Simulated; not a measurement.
Run report: CH2AlCl, single-point calculation

- system: CH2AlCl
- method: RKS B3LYP-D4/def2-TZVPP

The geometry comes from this level: PBE0-D4/def2-TZVP.

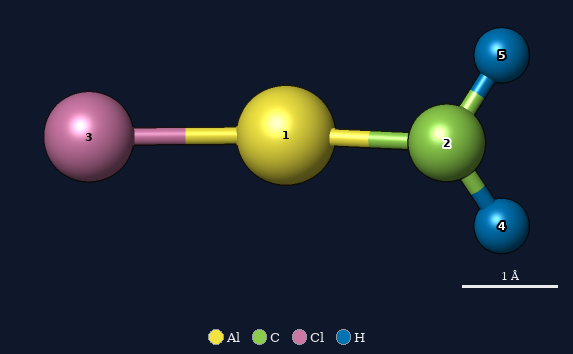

**Figure 1.** The structure (ball-and-stick view, seen on its broad side; atoms are numbered from 1 in the order of the input). Sticks mark near contacts. Bond lengths as drawn: Al–C 1.81 Å, Al–Cl 2.08 Å and C–H 1.09 Å.

### The input
```yaml
crystal:
  periodic: [false, false, false]
  atoms:
    - {symbol: Al, position_ang: [-1.275572, -0.247189, -0.712009]}
    - {symbol: C, position_ang: [-0.631433, -1.905930, -0.385839]}
    - {symbol: Cl, position_ang: [-1.436297, 1.559901, -1.727302]}
    - {symbol: H, position_ang: [-0.049307, -2.016249, 0.530036]}
    - {symbol: H, position_ang: [-1.338417, -2.724613, -0.526579]}
basis:
  gaussian: {orbitals: def2-TZVPP}
hamiltonian: {xc: {name: B3LYP}, dispersion: d4}
```

Machine: 4 threads of Arm Neoverse N1, 23 GiB of memory available, shared host.

Launched with:
```bash
dft run in.yaml --threads 4 --pin off --events-out ev --progress --plain --max-ram 9574MiB
```

### The program's output
```
Functional definition: B3LYP
  name "B3LYP"
  cite "Stephens, Devlin, Chabalowski & Frisch, J. Phys. Chem. 98, 11623 (1994) doi:10.1021/j100096a001"
  cite "Becke, Phys. Rev. A 38, 3098 (1988) doi:10.1103/PhysRevA.38.3098"
  cite "Lee, Yang & Parr, Phys. Rev. B 37, 785 (1988) doi:10.1103/PhysRevB.37.785"
  cite "Vosko, Wilk & Nusair, Can. J. Phys. 58, 1200 (1980) doi:10.1139/p80-159"
  parameter a0 = 0.2
  parameter ax = 0.72
  parameter ac = 0.81
  exchange = (1 - a0 - ax)*slater_x + ax*b88_x + a0*exact_x
  correlation = (1 - ac)*vwn_rpa_c + ac*lyp_c
904 factors; their error is unknown
mean field evaluation 1: about -20177.1974 eV, gradient 7.1e1 eV
mean field evaluation 2: about -20121.5404 eV, gradient 1.2e2 eV
mean field evaluation 4: about -20190.2646 eV, gradient 1.4e1 eV
mean field evaluation 8: about -20190.7427 eV, gradient 5.6e-2 eV
mean field -20190.77173102 eV, -741.9971753182 hartree, gradient 6.2e-5 eV, S^2 0.000000; 0 other end points of the search recorded, 0 dependent functions left out
reference -20190.77196096 eV, -741.9971837684 hartree; 19, 19 occupied and 124, 124 virtual orbitals, 904 factors
Total energy: -20190.92470922 eV, -742.0027971634 hartree
```

### Key numbers

- outcome: converged
- total energy: −20190.9247 eV
- mean-field energy: −20190.7720 eV
- dispersion energy: −0.1527 eV
- SCF solution under orbital rotations: stable
- wall time: 1.3 s (CPU time 4.4 s)
- peak memory: 0.47 GiB
